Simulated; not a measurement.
**AlN: a line through a two-coordinate scan**

One line of a two-coordinate grid on AlN (Fm-3m, No. 225; 4 atoms in the cell): amplitude of mode 12 (731 cm⁻¹) is varied, at amplitude of mode 10 (581 cm⁻¹) = −0.071 Å.

Method: DFT LDA, scalar-relativistic, plane waves, PAW.

5 further runs of the same task are left out: 5 set aside as unsound or not needed.

## 1. The system as given

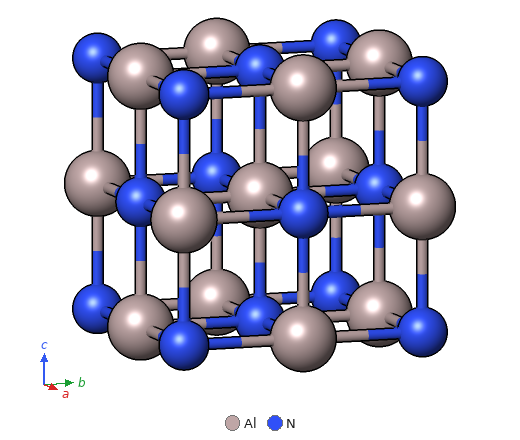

The starting structure, seen slightly off an axis (aluminium light grey, nitrogen blue). Atoms on the faces are drawn again on the opposite ones. The cell drawn here is the conventional one.

Structure file:

```
Al N
1.0
     0.00000    2.00552    2.00552
     2.00552    0.00000    2.00552
     2.00552    2.00552    0.00000
Al N
1 1
Direct
  0.50000 0.50000 0.50000
  0.00000 0.00000 0.00000
```

It goes back to an entry of the Materials Project, which need not be the stable form.

This cell was relaxed beforehand with the same method: volume 8.07 Å³/atom, gap on the mesh 4.71 eV.

## 2. Plan of the line

The energy is mapped over two normal modes frozen in (zone-centre modes of the cell shown, which folds in the wave vector (0, 1/2, 1/2) of the primitive cell).

- amplitude of mode 10 (581 cm⁻¹), largest displacement: 11 values from −0.089 to 0.089 Å
- amplitude of mode 12 (731 cm⁻¹), largest displacement: 11 values from −0.074 to 0.074 Å

Nothing else is relaxed (the cell and all other modes fixed). Energies count from the relaxed high-symmetry cell. Points are written as (first, second).

The modes come from a phonon run on the reference cell, made beforehand.

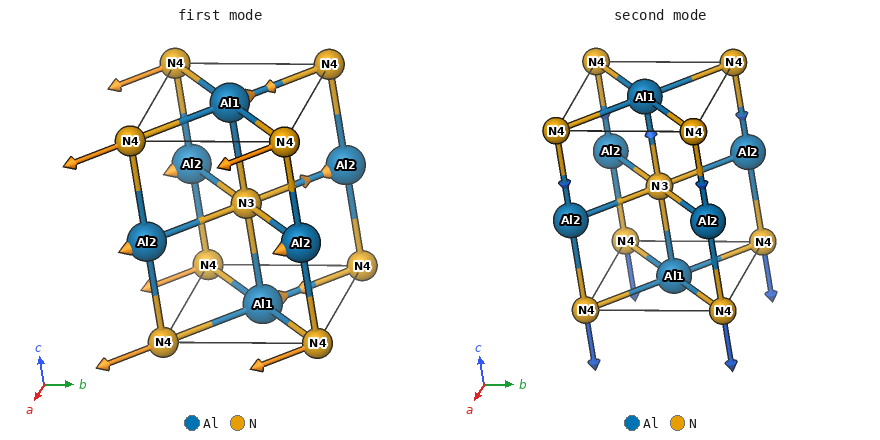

The reference structure; its two panels give the patterns of the first and the second mode as arrows.

Displacement patterns for an amplitude of 1 (Å):

| atom | x1 | y1 | z1 | x2 | y2 | z2 |
| --- | --- | --- | --- | --- | --- | --- |
| Al1 | 0.000 | 0.213 | 0.000 | -0.015 | 0.000 | 0.000 |
| Al2 | 0.000 | -0.213 | 0.000 | 0.015 | 0.000 | 0.000 |
| N3 | 0.000 | 1.000 | 0.000 | 1.000 | 0.000 | 0.000 |
| N4 | 0.000 | -1.000 | 0.000 | -1.000 | 0.000 | 0.000 |

## 3. The run at (−0.071 Å, −0.074 Å)

Contents of input.yaml:

```yaml
crystal:
  lattice:
    - [0.0, -2.0055201245, -2.0055201245]
    - [0.0, 2.0055201245, -2.0055201245]
    - [4.0110402489, 0.0, 0.0]
  atoms:
    - { symbol: Al, position: [0.5037741266, 0.4962258734, 0.0002768981] }
    - { symbol: Al, position: [-0.0037741266, 0.0037741266, 0.4997231019] }
    - { symbol: "N", position: [0.5177510061, 0.4822489939, 0.4815509206] }
    - { symbol: "N", position: [-0.0177510061, 1.0177510061, 0.0184490794] }
basis:
  ecutwfc: 520.0
kpoints:
  mp_grid: { grid: [8, 8, 6] }
hamiltonian:
  xc: lda
scf:
  occupations: { method: gaussian, width: 0.05 }
output:
  forces: true
  stress: true
  eigenvalues: true
```

The run is started by

```
$ dft run input.yaml --threads 1 --pin off --max-ram 2048MiB --backend cpu --events-out ev --progress --plain --runs-dir out
```

What it wrote, cut to the lines that bear on the results:

```text
Warning: RAYON_NUM_THREADS=1 ignored (pool sized by the plan → 1); use --threads N
[...]
Pseudopotentials: kind: paw
Pseudopotential: Al, paw, valence charge 3, recommended cutoff 420 eV (normal), Al.paw
Pseudopotential: N, paw, valence charge 5, recommended cutoff 420 eV (normal), N.paw
Functional definition: SPW92
[...]
Crystal: 4 atoms, lattice volume = 32.266 Å³
Basis set: ecut = 520 eV, 855 PW (Γ)
Bands: 12, of which v1, the nominal top of the filled ones, is band 8 counted from 1 (7 counted from 0)
Symmetry: 4 space group operations
Space group: C2/m (ITA 12), of the structure as read, at distance tolerance 3.2e-5 Å
k-points: 114 of 384
[...]
SCF iter   1: F=—  HF=-1779.099302 eV  |F-HF|=—  |Δ(HF+E_count)|=         —  Δρ=1.00e-2  dr2=3.11e-2  ethr=1.77e-3  ⟨swp⟩=6.0  Hψ=9252  notcnv=0
[...]
SCF iter   6: F=-1779.088727 eV  HF=-1779.088727 eV  |F-HF|=6.36e-10  |Δ(HF+E_count)|=   3.77e-8  Δρ=5.63e-6  dr2=3.19e-9  ethr=6.25e-10  ⟨swp⟩=5.3  Hψ=6898  notcnv=0
[...]
SCF converged after 6 iterations
Free energy (F): -1779.088727 eV
[...]
E sigma→0 (E₀):  -1779.088727 eV
Fermi energy:    13.620601 eV
[...]
--- Forces (eV/Å), atoms counted from 1 ---
  atom   1  Al    -0.09256748     0.54495723     0.00000000
  atom   2  Al     0.09256748    -0.54495723     0.00000000
  atom   3  N      2.06318947     1.27923923     0.00000000
  atom   4  N     -2.06318947    -1.27923923     0.00000000
[...]
--- Stress (GPa, compression-positive) ---
        3.623174       0.901262       0.000000
        0.901262       5.266876       0.000000
        0.000000       0.000000       0.239682
  P = ⅓ Tr σ = 3.0432 GPa (30.432 kbar)
--- Band table (eV; the first three rows and the last of 114) ---
  k-point 0: bands = ["-6.3626", "-1.8342", "3.7132", "8.3715", "8.4154", "11.1085", "11.2286", "11.3555", "16.1706", "16.5666", "17.1812", "22.9620"]
[...]
```

Run time: 6.5 s. Hardware: 1 thread of Arm Neoverse N1, shared host; peak memory 0.36 GiB.

Energy on the map's scale: 249 meV.

## 4. Point (−0.071 Å, −0.059 Å)

Contents of input.yaml:

```yaml
crystal:
  lattice:
    - [0.0, -2.0055201245, -2.0055201245]
    - [0.0, 2.0055201245, -2.0055201245]
    - [4.0110402489, 0.0, 0.0]
  atoms:
    - { symbol: Al, position: [0.5037741266, 0.4962258734, 0.0002215185] }
    - { symbol: Al, position: [-0.0037741266, 0.0037741266, 0.4997784815] }
    - { symbol: "N", position: [0.5177510061, 0.4822489939, 0.4852407365] }
    - { symbol: "N", position: [-0.0177510061, 1.0177510061, 0.0147592635] }
basis:
  ecutwfc: 520.0
kpoints:
  mp_grid: { grid: [8, 8, 6] }
hamiltonian:
  xc: lda
scf:
  occupations: { method: gaussian, width: 0.05 }
output:
  forces: true
  stress: true
  eigenvalues: true
```

The run is started by

```
$ dft run input.yaml --threads 1 --pin off --max-ram 2048MiB --backend cpu --events-out ev --progress --plain --runs-dir out
```

What it wrote, cut to the lines that bear on the results:

```text
[...]
SCF converged after 6 iterations
Free energy (F): -1779.143599 eV
[...]
E sigma→0 (E₀):  -1779.143599 eV
Fermi energy:    13.617420 eV
[...]
--- Forces (eV/Å), atoms counted from 1 ---
  atom   1  Al    -0.06634928     0.54436803     0.00000000
  atom   2  Al     0.06634928    -0.54436803     0.00000000
  atom   3  N      1.64298056     1.27874072     0.00000000
  atom   4  N     -1.64298056    -1.27874072     0.00000000
[...]
--- Stress (GPa, compression-positive) ---
        2.523764       0.726171       0.000000
        0.726172       5.006197       0.000000
        0.000000       0.000000      -0.030148
  P = ⅓ Tr σ = 2.4999 GPa (24.999 kbar)
--- Band table (eV; the first three rows and the last of 114) ---
  k-point 0: bands = ["-6.3566", "-1.8460", "3.7127", "8.3782", "8.4217", "11.1514", "11.2146", "11.3406", "16.1221", "16.5654", "17.2288", "22.9736"]
[...]
```

It took 6.6 s on 1 thread of Arm Neoverse N1, shared host; peak memory 0.36 GiB.

On the map this point reads 194 meV.

## 5. Point (−0.071 Å, −0.044 Å)

Contents of input.yaml:

```yaml
crystal:
  lattice:
    - [0.0, -2.0055201245, -2.0055201245]
    - [0.0, 2.0055201245, -2.0055201245]
    - [4.0110402489, 0.0, 0.0]
  atoms:
    - { symbol: Al, position: [0.5037741266, 0.4962258734, 0.0001661389] }
    - { symbol: Al, position: [-0.0037741266, 0.0037741266, 0.4998338611] }
    - { symbol: "N", position: [0.5177510061, 0.4822489939, 0.4889305524] }
    - { symbol: "N", position: [-0.0177510061, 1.0177510061, 0.0110694476] }
basis:
  ecutwfc: 520.0
kpoints:
  mp_grid: { grid: [8, 8, 6] }
hamiltonian:
  xc: lda
scf:
  occupations: { method: gaussian, width: 0.05 }
output:
  forces: true
  stress: true
  eigenvalues: true
```

The run is started by

```
$ dft run input.yaml --threads 1 --pin off --max-ram 2048MiB --backend cpu --events-out ev --progress --plain --runs-dir out
```

What it wrote, cut to the lines that bear on the results:

```text
[...]
SCF converged after 6 iterations
Free energy (F): -1779.186101 eV
[...]
E sigma→0 (E₀):  -1779.186101 eV
Fermi energy:    13.614951 eV
[...]
--- Forces (eV/Å), atoms counted from 1 ---
  atom   1  Al    -0.04527701     0.54392745     0.00000000
  atom   2  Al     0.04527701    -0.54392745     0.00000000
  atom   3  N      1.22781707     1.27831373     0.00000000
  atom   4  N     -1.22781707    -1.27831373     0.00000000
[...]
--- Stress (GPa, compression-positive) ---
        1.672183       0.547654       0.000000
        0.547655       4.802859       0.000000
        0.000000       0.000000      -0.240621
  P = ⅓ Tr σ = 2.0781 GPa (20.781 kbar)
--- Band table (eV; the first three rows and the last of 114) ---
  k-point 0: bands = ["-6.3519", "-1.8552", "3.7124", "8.3833", "8.4267", "11.1852", "11.2038", "11.3291", "16.0837", "16.5646", "17.2662", "22.9825"]
[...]
```

Run time: 6.6 s. Hardware: 1 thread of Arm Neoverse N1, shared host; peak memory 0.36 GiB.

Energy on the map's scale: 152 meV.

## 6. Point (−0.071 Å, −0.030 Å)

Contents of input.yaml:

```yaml
crystal:
  lattice:
    - [0.0, -2.0055201245, -2.0055201245]
    - [0.0, 2.0055201245, -2.0055201245]
    - [4.0110402489, 0.0, 0.0]
  atoms:
    - { symbol: Al, position: [0.5037741266, 0.4962258734, 0.0001107593] }
    - { symbol: Al, position: [-0.0037741266, 0.0037741266, 0.4998892407] }
    - { symbol: "N", position: [0.5177510061, 0.4822489939, 0.4926203682] }
    - { symbol: "N", position: [-0.0177510061, 1.0177510061, 0.0073796318] }
basis:
  ecutwfc: 520.0
kpoints:
  mp_grid: { grid: [8, 8, 6] }
hamiltonian:
  xc: lda
scf:
  occupations: { method: gaussian, width: 0.05 }
output:
  forces: true
  stress: true
  eigenvalues: true
```

The run is started by

```
$ dft run input.yaml --threads 1 --pin off --max-ram 2048MiB --backend cpu --events-out ev --progress --plain --runs-dir out
```

What it wrote, cut to the lines that bear on the results:

```text
[...]
SCF converged after 6 iterations
Free energy (F): -1779.216365 eV
[...]
E sigma→0 (E₀):  -1779.216365 eV
Fermi energy:    13.613233 eV
[...]
--- Forces (eV/Å), atoms counted from 1 ---
  atom   1  Al    -0.02804962     0.54362102     0.00000000
  atom   2  Al     0.02804962    -0.54362102     0.00000000
  atom   3  N      0.81643794     1.27798642     0.00000000
  atom   4  N     -0.81643794    -1.27798642     0.00000000
[...]
--- Stress (GPa, compression-positive) ---
        1.065760       0.366554       0.000000
        0.366554       4.657262       0.000000
        0.000000       0.000000      -0.391320
  P = ⅓ Tr σ = 1.7772 GPa (17.772 kbar)
--- Band table (eV; the first three rows and the last of 114) ---
  k-point 0: bands = ["-6.3485", "-1.8617", "3.7121", "8.3870", "8.4301", "11.1960", "11.2095", "11.3210", "16.0560", "16.5639", "17.2931", "22.9889"]
[...]
```

Run time: 6.7 s. Hardware: 1 thread of Arm Neoverse N1, shared host; peak memory 0.36 GiB.

Energy on the map's scale: 122 meV.

## 7. Point (−0.071 Å, −0.015 Å)

Contents of input.yaml:

```yaml
crystal:
  lattice:
    - [0.0, -2.0055201245, -2.0055201245]
    - [0.0, 2.0055201245, -2.0055201245]
    - [4.0110402489, 0.0, 0.0]
  atoms:
    - { symbol: Al, position: [0.5037741266, 0.4962258734, 5.53796e-05] }
    - { symbol: Al, position: [-0.0037741266, 0.0037741266, 0.4999446204] }
    - { symbol: "N", position: [0.5177510061, 0.4822489939, 0.4963101841] }
    - { symbol: "N", position: [-0.0177510061, 1.0177510061, 0.0036898159] }
basis:
  ecutwfc: 520.0
kpoints:
  mp_grid: { grid: [8, 8, 6] }
hamiltonian:
  xc: lda
scf:
  occupations: { method: gaussian, width: 0.05 }
output:
  forces: true
  stress: true
  eigenvalues: true
  write_density: true
  write_potential: true
  elf: true
  volumetric_format: npy
```

The run is started by

```
$ dft run input.yaml --threads 1 --pin off --max-ram 2048MiB --backend cpu --events-out ev --progress --plain --runs-dir out
```

What it wrote, cut to the lines that bear on the results:

```text
Warning: RAYON_NUM_THREADS=1 ignored (pool sized by the plan → 1); use --threads N
[...]
Pseudopotentials: kind: paw
Pseudopotential: Al, paw, valence charge 3, recommended cutoff 420 eV (normal), Al.paw
Pseudopotential: N, paw, valence charge 5, recommended cutoff 420 eV (normal), N.paw
Functional definition: SPW92
[...]
Crystal: 4 atoms, lattice volume = 32.266 Å³
Basis set: ecut = 520 eV, 855 PW (Γ)
Bands: 12, of which v1, the nominal top of the filled ones, is band 8 counted from 1 (7 counted from 0)
Symmetry: 4 space group operations
Space group: C2/m (ITA 12), of the structure as read, at distance tolerance 3.2e-5 Å
k-points: 114 of 384
[...]
SCF iter   1: F=—  HF=-1779.245164 eV  |F-HF|=—  |Δ(HF+E_count)|=         —  Δρ=1.00e-2  dr2=3.13e-2  ethr=1.77e-3  ⟨swp⟩=5.9  Hψ=9163  notcnv=0
[...]
SCF iter   6: F=-1779.234485 eV  HF=-1779.234485 eV  |F-HF|=1.26e-9  |Δ(HF+E_count)|=   3.84e-9  Δρ=5.04e-6  dr2=2.26e-9  ethr=4.51e-10  ⟨swp⟩=5.8  Hψ=9243  notcnv=0
[...]
SCF converged after 6 iterations
Free energy (F): -1779.234485 eV
[...]
E sigma→0 (E₀):  -1779.234485 eV
Fermi energy:    13.612252 eV
[...]
--- Forces (eV/Å), atoms counted from 1 ---
  atom   1  Al    -0.01337632     0.54343986     0.00000000
  atom   2  Al     0.01337632    -0.54343986     0.00000000
  atom   3  N      0.40757581     1.27778117     0.00000000
  atom   4  N     -0.40757581    -1.27778117     0.00000000
[...]
--- Stress (GPa, compression-positive) ---
        0.702623       0.183722       0.000000
        0.183722       4.569740       0.000000
        0.000000       0.000000      -0.481914
  P = ⅓ Tr σ = 1.5968 GPa (15.968 kbar)
--- Band table (eV; the first three rows and the last of 114) ---
  k-point 0: bands = ["-6.3465", "-1.8657", "3.7120", "8.3892", "8.4322", "11.1913", "11.2241", "11.3163", "16.0393", "16.5635", "17.3094", "22.9927"]
[...]
```

Run time: 8.7 s. Hardware: 1 thread of Arm Neoverse N1, shared host; peak memory 0.37 GiB.

Axes a, b and c in the maps are those of this run's conventional cell (a, b, c = 4.011, 4.011, 4.011 Å).

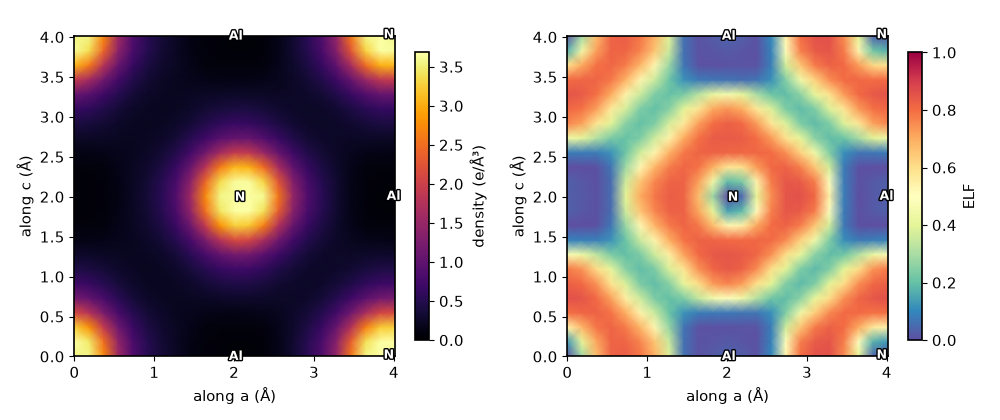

Density (left) and ELF (right) in a lattice plane of the grid's cell (edges 4.01 and 4.01 Å, at 0.000 of the third edge), which holds Al and N. Only atoms in the plane are labelled. Both are smooth fields of the valence electrons: close to the nuclei they are not physical.

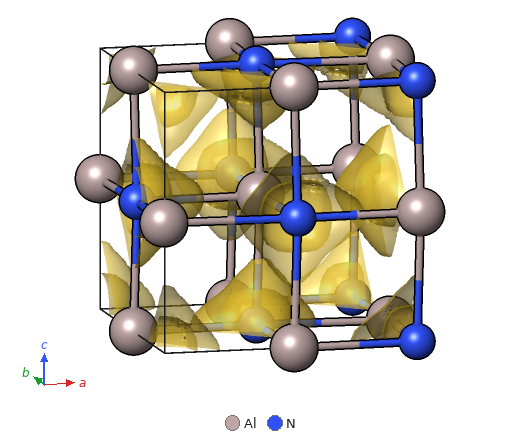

Surface of ELF = 0.80, drawn in one cell.

Outside the cores ELF peaks at 0.86 in the shell around N, 0.7 Å from N; 0.86 on the N–Al line, 0.8 Å from N.

That is 103 meV from the zero.

## 8. Point (−0.071 Å, 0.000 Å)

Contents of input.yaml:

```yaml
crystal:
  lattice:
    - [0.0, -2.0055201245, -2.0055201245]
    - [0.0, 2.0055201245, -2.0055201245]
    - [4.0110402489, 0.0, 0.0]
  atoms:
    - { symbol: Al, position: [0.5037741266, 0.4962258734, 0.0] }
    - { symbol: Al, position: [-0.0037741266, 0.0037741266, 0.5] }
    - { symbol: "N", position: [0.5177510061, 0.4822489939, 0.5] }
    - { symbol: "N", position: [-0.0177510061, 1.0177510061, 0.0] }
basis:
  ecutwfc: 520.0
kpoints:
  mp_grid: { grid: [8, 8, 6] }
hamiltonian:
  xc: lda
scf:
  occupations: { method: gaussian, width: 0.05 }
output:
  forces: true
  stress: true
  eigenvalues: true
```

The run is started by

```
$ dft run input.yaml --threads 1 --pin off --max-ram 2048MiB --backend cpu --events-out ev --progress --plain --runs-dir out
```

What it wrote, cut to the lines that bear on the results:

```text
Warning: RAYON_NUM_THREADS=1 ignored (pool sized by the plan → 1); use --threads N
[...]
Pseudopotentials: kind: paw
Pseudopotential: Al, paw, valence charge 3, recommended cutoff 420 eV (normal), Al.paw
Pseudopotential: N, paw, valence charge 5, recommended cutoff 420 eV (normal), N.paw
Functional definition: SPW92
[...]
Crystal: 4 atoms, lattice volume = 32.266 Å³
Basis set: ecut = 520 eV, 855 PW (Γ)
Bands: 12, of which v1, the nominal top of the filled ones, is band 8 counted from 1 (7 counted from 0)
Symmetry: 8 space group operations
Space group: Cmcm (ITA 63), of the structure as read, at distance tolerance 3.2e-5 Å
k-points: 84 of 384
[...]
SCF iter   1: F=—  HF=-1779.251191 eV  |F-HF|=—  |Δ(HF+E_count)|=         —  Δρ=1.00e-2  dr2=3.13e-2  ethr=1.77e-3  ⟨swp⟩=5.9  Hψ=6727  notcnv=0
[...]
SCF iter   6: F=-1779.240519 eV  HF=-1779.240519 eV  |F-HF|=4.18e-11  |Δ(HF+E_count)|=   6.92e-9  Δρ=1.07e-6  dr2=1.29e-10  ethr=1.41e-10  ⟨swp⟩=2.7  Hψ=4360  notcnv=0
[...]
SCF converged after 6 iterations
Free energy (F): -1779.240519 eV
[...]
E sigma→0 (E₀):  -1779.240519 eV
Fermi energy:    13.611933 eV
[...]
--- Forces (eV/Å), atoms counted from 1 ---
  atom   1  Al     0.00000000     0.54337719     0.00000000
  atom   2  Al     0.00000000    -0.54337719     0.00000000
  atom   3  N      0.00000000     1.27770280     0.00000000
  atom   4  N      0.00000000    -1.27770280     0.00000000
[...]
--- Stress (GPa, compression-positive) ---
        0.581611       0.000000       0.000000
        0.000000       4.540484       0.000000
        0.000000       0.000000      -0.512257
  P = ⅓ Tr σ = 1.5366 GPa (15.366 kbar)
--- Band table (eV; the first three rows and the last of 84) ---
  k-point 0: bands = ["-6.3459", "-1.8670", "3.7119", "8.3899", "8.4329", "11.1898", "11.2289", "11.3148", "16.0337", "16.5634", "17.3149", "22.9940"]
[...]
```

Wall time 5 s (1 thread of Arm Neoverse N1, shared host); peak memory 0.35 GiB.

On the map this point reads 97 meV.

## 9. What came out

```
amplitude of mode 12 (731 cm⁻¹), largest displacement (Å)  step  energy (meV)  slope (meV per Å)  pressure (GPa)  band gap on the k-mesh (eV)  largest force on an atom (eV/Å)
                                                   −0.074     3           249              −4129            3.04                        4.530                             2.43
                                                   −0.059     4           194              −3288            2.50                        4.554                             2.08
                                                   −0.044     5           152              −2457            2.08                        4.572                             1.77
                                                   −0.030     6           122              −1634            1.78                        4.584                             1.52
                                                   −0.015     7           103               −816            1.60                        4.592                             1.34
                                                    0.000     8            97                  0            1.54                        4.594                             1.28
                                                    0.015     –           103                816            1.60                        4.592                             1.34
                                                    0.030     –           122               1634            1.78                        4.584                             1.52
                                                    0.044     –           152               2457            2.08                        4.572                             1.77
                                                    0.059     –           194               3288            2.50                        4.554                             2.08
                                                    0.074     –           249               4129            3.04                        4.530                             2.43
```

Energies count from the relaxed high-symmetry cell. Rows without a step come from runs not printed here or follow by symmetry. Slopes come from the forces (and the stress, where the cell changes), not from differences of energies.

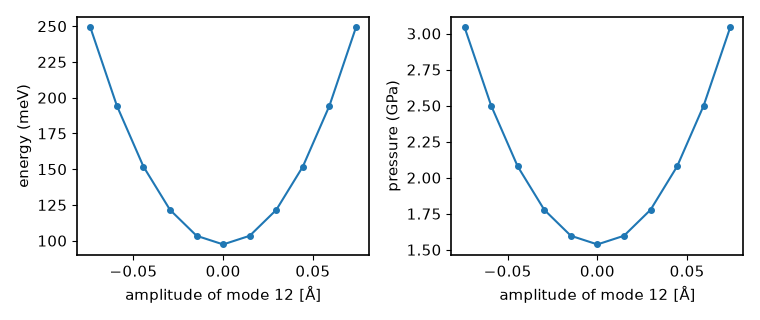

Energy and pressure along the line.

**Reading.** The lowest point of the line is at 0.000 Å, 97 meV from the zero. A fit to energies and slopes at the lowest point and its two neighbours puts the minimum at 0.0000 Å, with a curvature of about 55000 meV per Å². The highest point computed, at −0.074 Å, lies 152 meV above the lowest. This is one cut through a surface in two coordinates; the map's lowest point lies off it.

These are semilocal Kohn-Sham gaps, which aren't the measured quantity. Such gaps usually fall short of the measured ones.
